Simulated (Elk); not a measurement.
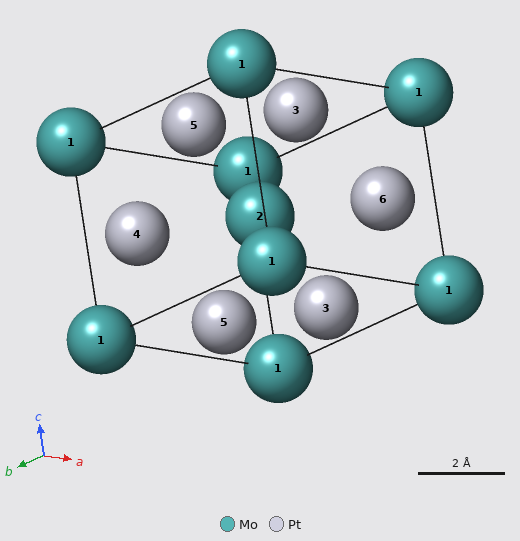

**Figure 1.** The structure (spheres-only view of the reduced cell, seen at an oblique angle; atoms are numbered from 1 in the order of the input). An atom can appear more than once, as a periodic image.

## Single-point calculation of MoPt₂

- system: MoPt₂ (Immm, 6 atoms in the cell)
- method: DFT, PBEsol, all-electron APW+lo, Dirac cores, scalar-relativistic bands, no spin polarisation (Elk 11.2.3 (patched build))

The structure derives from an entry of the Crystallography Open Database.

The input (elk.in)
```
tasks
  0

xctype
  22

rgkmax
  7.0

gmaxvr
  12.0

lmaxapw
  8

lmaxo
  6

lmaxi
  3

nrmtscf
  1.5

nempty
  5

epspot
  1e-06

epsengy
  1e-05

maxscl
  120

lradstp
  4

swidth
  0.003

sppath
  './'

avec
  -2.59648369524 3.69913888895 7.78378190733
  2.59648369524 -3.69913888895 7.78378190733
  5.19296739047 7.39827777791 -15.56756381467

atoms
  2
  'Mo.in'
  2
  0.000000000000 0.000000000000 0.000000000000   0.000 0.000 0.000
  0.000000000000 0.000000000000 0.500000000000   0.000 0.000 0.000
  'Pt.in'
  4
  0.647000000000 0.647000000000 0.000000000000   0.000 0.000 0.000
  0.647000000000 0.647000000000 0.500000000000   0.000 0.000 0.000
  0.353000000000 0.353000000000 0.000000000000   0.000 0.000 0.000
  0.353000000000 0.353000000000 0.500000000000   0.000 0.000 0.000

ngridk
  10 10 10
```

Species file Mo.in
```
 'Mo'                                       : spsymb
 'molybdenum'                               : spname
  -42.0000                                  : spzn
   174887.9214                              : spmass
  0.308607E-06    2.0100    48.6428    600    : rminsp, rmt, rmaxsp, nrmt
  15                                        : nstsp
   1   0   1   2.00000  T                   : nsp, lsp, ksp, occsp, spcore
   2   0   1   2.00000  T
   2   1   1   2.00000  T
   2   1   2   4.00000  T
   3   0   1   2.00000  T
   3   1   1   2.00000  T
   3   1   2   4.00000  T
   3   2   2   4.00000  T
   3   2   3   6.00000  T
   4   0   1   2.00000  F
   4   1   1   2.00000  F
   4   1   2   4.00000  F
   4   2   2   3.00000  F
   4   2   3   2.00000  F
   5   0   1   1.00000  F
   1                                        : apword
    0.1500   0  F                           : apwe0, apwdm, apwve
   0                                        : nlx
   6                                        : nlorb
   0   2                                    : lorbl, lorbord
    0.1500   0  F                           : lorbe0, lorbdm, lorbve
    0.1500   1  F
   1   2                                    : lorbl, lorbord
    0.1500   0  F                           : lorbe0, lorbdm, lorbve
    0.1500   1  F
   2   2                                    : lorbl, lorbord
    0.1500   0  F                           : lorbe0, lorbdm, lorbve
    0.1500   1  F
   0   2                                    : lorbl, lorbord
    0.1500   0  F                           : lorbe0, lorbdm, lorbve
   -2.3643   0  T
   1   2                                    : lorbl, lorbord
    0.1500   0  F                           : lorbe0, lorbdm, lorbve
   -1.3863   0  T
   2   2                                    : lorbl, lorbord
    0.1500   0  F                           : lorbe0, lorbdm, lorbve
   -0.1404   0  T
```

Species file Pt.in
```
 'Pt'                                       : spsymb
 'platinum'                                 : spname
  -78.0000                                  : spzn
   355605.4401                              : spmass
  0.226455E-06    2.1700    42.0382    700    : rminsp, rmt, rmaxsp, nrmt
  22                                        : nstsp
   1   0   1   2.00000  T                   : nsp, lsp, ksp, occsp, spcore
   2   0   1   2.00000  T
   2   1   1   2.00000  T
   2   1   2   4.00000  T
   3   0   1   2.00000  T
   3   1   1   2.00000  T
   3   1   2   4.00000  T
   3   2   2   4.00000  T
   3   2   3   6.00000  T
   4   0   1   2.00000  T
   4   1   1   2.00000  T
   4   1   2   4.00000  T
   4   2   2   4.00000  T
   4   2   3   6.00000  T
   4   3   3   6.00000  F
   4   3   4   8.00000  F
   5   0   1   2.00000  T
   5   1   1   2.00000  F
   5   1   2   4.00000  F
   5   2   2   4.00000  F
   5   2   3   5.00000  F
   6   0   1   1.00000  F
   1                                        : apword
    0.1500   0  F                           : apwe0, apwdm, apwve
   0                                        : nlx
   7                                        : nlorb
   0   2                                    : lorbl, lorbord
    0.1500   0  F                           : lorbe0, lorbdm, lorbve
    0.1500   1  F
   1   2                                    : lorbl, lorbord
    0.1500   0  F                           : lorbe0, lorbdm, lorbve
    0.1500   1  F
   2   2                                    : lorbl, lorbord
    0.1500   0  F                           : lorbe0, lorbdm, lorbve
    0.1500   1  F
   3   2                                    : lorbl, lorbord
    0.1500   0  F                           : lorbe0, lorbdm, lorbve
    0.1500   1  F
   3   2                                    : lorbl, lorbord
    0.1500   0  F                           : lorbe0, lorbdm, lorbve
   -2.5235   0  T
   1   2                                    : lorbl, lorbord
    0.1500   0  F                           : lorbe0, lorbdm, lorbve
   -1.9151   0  T
   2   2                                    : lorbl, lorbord
    0.1500   0  F                           : lorbe0, lorbdm, lorbve
   -0.2143   0  T
```

Command:
```bash
OMP_NUM_THREADS=2 elk
```

Standard output
```
┌─────────────────────────────────┐
│ Elk code version 11.2.3 started │
└─────────────────────────────────┘

Info(readinput): the functional depends on the density's gradient
 twice the muffin-tin radial points are taken where nrmtscf is not given

┌──────────────────┐
│ Current task : 0 │
└──────────────────┘

Warning(gndstate): core states of species 2 leak from the muffin-tin :   0.4056958560E-02

┌──────────────────┐
│ Elk code stopped │
└──────────────────┘
```

INFO.OUT (set-up, first and last loops)
```
┌─────────────────────────┐
│ Elk code version 11.2.3 │
└─────────────────────────┘

All units are atomic (Hartree, Bohr, etc.)

┌─────────────────────────────────────────────────┐
│ Ground-state run starting from atomic densities │
└─────────────────────────────────────────────────┘

Lattice vectors :
  -2.596483695       3.699138889       7.783781907
   2.596483695      -3.699138889       7.783781907
   5.192967390       7.398277778      -15.56756381

Reciprocal lattice vectors :
 -0.4290373820E-12  0.8492767500      0.4036074868
   1.209941221      0.1090492857E-11  0.4036074868
  0.6049706107      0.4246383750     -0.3299685274E-17

Unit cell volume      :    598.0904715
Brillouin zone volume :   0.4147369424

Muffin-tin inner radius fraction :   0.1000000000E-01

Nuclei treated as point charges

Species : 1 (Mo)
 parameters loaded from : Mo.in
 name : molybdenum
 nuclear charge    :   -42.00000000
 electronic charge :    42.00000000
 atomic mass :    174887.9214
 muffin-tin radius :    2.010000000
 number of radial points in muffin-tin :    897
 inner part over the whole radius :   0.9368847270E-02
 number on inner part of muffin-tin    :    637
 approximate nuclear radius :   0.8334154960E-04
 number of mesh points to nuclear radius :    335
 atomic positions (lattice), magnetic fields (Cartesian) :
  1 :   0.00000000  0.00000000  0.00000000    0.00000000  0.00000000  0.00000000
  2 :   0.00000000  0.00000000  0.50000000    0.00000000  0.00000000  0.00000000

Species : 2 (Pt)
 parameters loaded from : Pt.in
 name : platinum
 nuclear charge    :   -78.00000000
 electronic charge :    78.00000000
 atomic mass :    355605.4401
 muffin-tin radius :    2.170000000
 number of radial points in muffin-tin :   1049
 inner part over the whole radius :   0.9514731116E-02
 number on inner part of muffin-tin    :    753
 approximate nuclear radius :   0.1029052813E-03
 number of mesh points to nuclear radius :    416
 atomic positions (lattice), magnetic fields (Cartesian) :
  1 :  -0.35300000 -0.35300000  0.00000000    0.00000000  0.00000000  0.00000000
  2 :  -0.35300000 -0.35300000  0.50000000    0.00000000  0.00000000  0.00000000
  3 :   0.35300000  0.35300000  0.00000000    0.00000000  0.00000000  0.00000000
  4 :   0.35300000  0.35300000  0.50000000    0.00000000  0.00000000  0.00000000

Total number of atoms per unit cell :    6
Total muffin-tin volume :    239.2404655
 ratio of muffin-tin to unit cell volume :   0.4000071508

Spin treatment :
 spin-unpolarised

Number of Bravais lattice symmetries :    4
Number of crystal symmetries         :    8
Crystal has inversion symmetry
Real symmetric eigensolver will be used

k-point grid :     10    10    10
k-point offset :    0.000000000       0.000000000       0.000000000
k-point set is reduced with full crystal symmetry group
Total number of k-points :      282

Muffin-tin radius times maximum |G+k| :    7.000000000
 using average radius
Maximum |G+k| for APW functions       :    3.307086614
Maximum (1/2)|G+k|²                   :    5.468410937
Maximum |G| for potential and density :    12.00000000
Constant for pseudocharge density :    7
 order of it for each species :   14  14
 order of it for pair densities of each species (exact exchange by exxq0 0: 14) :    8  10
Radial integration step length :    4

G-vector grid sizes :     35    35    70
Number of G-vectors :    17469

Maximum angular momentum used for
 APW functions            :    8
 outer part of muffin-tin :    6
 inner part of muffin-tin :    3

Total nuclear charge    :   -396.0000000
Total core charge       :    248.0000000
Total valence charge    :    148.0000000
Total excess charge     :    0.000000000
Total electronic charge :    396.0000000

Effective Wigner radius, rₛ :   0.7117503610

Number of empty states         :     30
Total number of valence states :    105
Total number of core states    :    248

Third-order local-orbitals added for an l without core states : T
Total number of local-orbitals :    188

Exchange-correlation functional :     22     0     0
 PBEsol, Phys. Rev. Lett. 100, 136406 (2008)
 gradient requirement :    1
 generalised gradient approximation (GGA)

Smearing type :    3
 Fermi-Dirac
Smearing width :   0.3000000000E-02
Effective electronic temperature (K) :    947.3250744

Mixing type :    3
 Broyden mixing, J. Phys. A: Math. Gen. 17, L317 (1984)

Kohn-Sham potential initialised from atomic data

┌──────────────────────────────┐
│ Self-consistent loop started │
└──────────────────────────────┘

┌─────────────────┐
│ Loop number : 1 │
└─────────────────┘

Energies :
 Fermi                       :     0.41542317674940
 sum of occupied eigenvalues :     -50092.863911125
 electron kinetic            :      92755.071540998
 core electron kinetic       :      89304.284187992
 Coulomb                     :     -172969.94203617
 Coulomb potential           :     -140724.00012666
 nuclear-nuclear             :     -8377.9071916570
 electron-nuclear            :     -188645.09303417
 Hartree                     :      24053.058189656
 Madelung                    :     -102607.94197284
 xc potential                :     -2123.9353254636
 exchange                    :     -1623.3590173400
 correlation                 :     -26.516984724690
 electron entropic           :    -0.21946947465815E-02
 total energy                :     -81864.748691932

Charges :
 core                        :    248.0000000
 valence                     :    148.0000000
 interstitial                :    19.59792067
 muffin-tins (core leakage)
  species : 1 (Mo)
   atom 1                    :    38.37243644     (  0.3615822385E-04)
   atom 2                    :    38.37243644     (  0.3615822385E-04)
  species : 2 (Pt)
   atom 1                    :    74.91430161     (  0.4484293395E-02)
   atom 2                    :    74.91430161     (  0.4484293395E-02)
   atom 3                    :    74.91430161     (  0.4484293395E-02)
   atom 4                    :    74.91430161     (  0.4484293395E-02)
 total in muffin-tins        :    376.4020793
 total calculated charge     :    395.9816598
 total charge                :    396.0000000
 error                       :   0.1834023817E-01

┌─────────────────┐
│ Loop number : 2 │
└─────────────────┘

Energies :
 Fermi                       :     0.41645744649595
 sum of occupied eigenvalues :     -50093.256918133
 electron kinetic            :      92755.862034907
 core electron kinetic       :      89304.443407720
 Coulomb                     :     -172971.16940251
 Coulomb potential           :     -140722.75422095
 nuclear-nuclear             :     -8377.9071916570
 electron-nuclear            :     -188648.85325028
 Hartree                     :      24055.591039425
 Madelung                    :     -102609.79229204
 xc potential                :     -2126.3647320926
 exchange                    :     -1623.4185615866
 correlation                 :     -26.517238243247
 electron entropic           :    -0.21977357671010E-02
 total energy                :     -81865.245365171

Charges :
 core                        :    248.0000000
 valence                     :    148.0000000
 interstitial                :    19.55800929
 muffin-tins (core leakage)
  species : 1 (Mo)
   atom 1                    :    38.36413162     (  0.3611768740E-04)
   atom 2                    :    38.36413162     (  0.3611768740E-04)
  species : 2 (Pt)
   atom 1                    :    74.92843187     (  0.4474435333E-02)
   atom 2                    :    74.92843187     (  0.4474435333E-02)
   atom 3                    :    74.92843187     (  0.4474435333E-02)
   atom 4                    :    74.92843187     (  0.4474435333E-02)
 total in muffin-tins        :    376.4419907
 total calculated charge     :    395.9817011
 total charge                :    396.0000000
 error                       :   0.1829894130E-01

RMS change in Kohn-Sham potential (target) :   0.2208404408     (  0.1000000000E-05)
Absolute change in total energy (target)   :   0.4966732389     (  0.1000000000E-04)

[... loops left out ...]

┌──────────────────┐
│ Loop number : 18 │
└──────────────────┘

Energies :
 Fermi                       :     0.56288608146612
 sum of occupied eigenvalues :     -50058.826922581
 electron kinetic            :      92800.207419553
 core electron kinetic       :      89308.980690523
 Coulomb                     :     -173009.21310473
 Coulomb potential           :     -140683.59221869
 nuclear-nuclear             :     -8377.9071916570
 electron-nuclear            :     -188766.98967321
 Hartree                     :      24135.683760139
 Madelung                    :     -102667.41699539
 xc potential                :     -2175.4421234481
 exchange                    :     -1625.5665250354
 correlation                 :     -26.522502270339
 electron entropic           :    -0.26529138772099E-02
 total energy                :     -81861.097365398

Charges :
 core                        :    248.0000000
 valence                     :    148.0000000
 interstitial                :    17.84795229
 muffin-tins (core leakage)
  species : 1 (Mo)
   atom 1                    :    38.49889633     (  0.3409660237E-04)
   atom 2                    :    38.49889633     (  0.3409660237E-04)
  species : 2 (Pt)
   atom 1                    :    75.28856376     (  0.4056958561E-02)
   atom 2                    :    75.28856376     (  0.4056958561E-02)
   atom 3                    :    75.28856376     (  0.4056958561E-02)
   atom 4                    :    75.28856376     (  0.4056958561E-02)
 total in muffin-tins        :    378.1520477
 total calculated charge     :    395.9834565
 total charge                :    396.0000000
 error                       :   0.1654349815E-01

RMS change in Kohn-Sham potential (target) :   0.2843715140E-07 (  0.1000000000E-05)
Absolute change in total energy (target)   :   0.9702198440E-05 (  0.1000000000E-04)

Convergence targets achieved

┌──────────────────┐
│ Loop number : 19 │
└──────────────────┘

Energies :
 Fermi                       :     0.56288609432961
 sum of occupied eigenvalues :     -50058.826917533
 electron kinetic            :      92800.207423248
 core electron kinetic       :      89308.980693192
 Coulomb                     :     -173009.21310572
 Coulomb potential           :     -140683.59222098
 nuclear-nuclear             :     -8377.9071916570
 electron-nuclear            :     -188766.98967285
 Hartree                     :      24135.683758786
 Madelung                    :     -102667.41699523
 xc potential                :     -2175.4421198011
 exchange                    :     -1625.5665250299
 correlation                 :     -26.522502269365
 electron entropic           :    -0.26529138939767E-02
 total energy                :     -81861.097362684

Charges :
 core                        :    248.0000000
 valence                     :    148.0000000
 interstitial                :    17.84795229
 muffin-tins (core leakage)
  species : 1 (Mo)
   atom 1                    :    38.49889636     (  0.3409660843E-04)
   atom 2                    :    38.49889636     (  0.3409660843E-04)
  species : 2 (Pt)
   atom 1                    :    75.28856375     (  0.4056958560E-02)
   atom 2                    :    75.28856375     (  0.4056958560E-02)
   atom 3                    :    75.28856375     (  0.4056958560E-02)
   atom 4                    :    75.28856375     (  0.4056958560E-02)
 total in muffin-tins        :    378.1520477
 total calculated charge     :    395.9834565
 total charge                :    396.0000000
 error                       :   0.1654349817E-01

┌──────────────────────────────┐
│ Self-consistent loop stopped │
└──────────────────────────────┘

Warning : core states of species 2 leak from the muffin-tin :   0.4056958560E-02

Wrote STATE.OUT
```

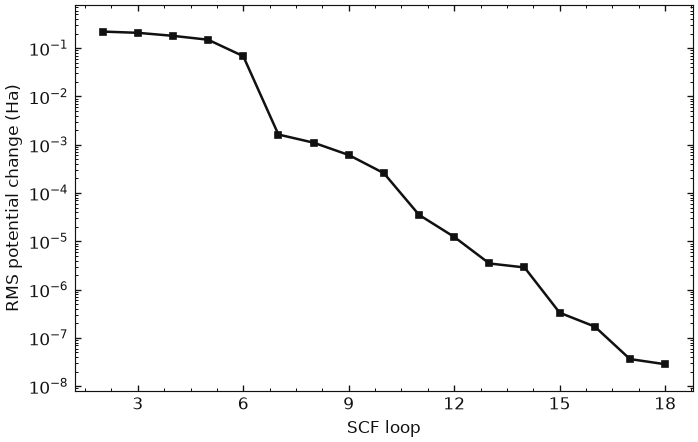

**Figure 2.** Convergence of the self-consistent field: RMS potential change against the SCF loop. The residual falls at every step.

Results in brief

```csv
quantity,value
outcome,converged
space group (tolerance 0.01 Å),Immm (71)
total energy,−81861.097363 hartree
Fermi energy,0.562886 hartree
hardware,"2 threads of AMD EPYC (Zen 3), 32 GiB of memory available, shared host"
wall time,8.4 min (CPU time 17 min)
peak memory,0.43 GiB
```

Remarks

The program warns: core states of species 2 leak from the muffin-tin. Spin–orbit coupling is left out, which matters for Pt.
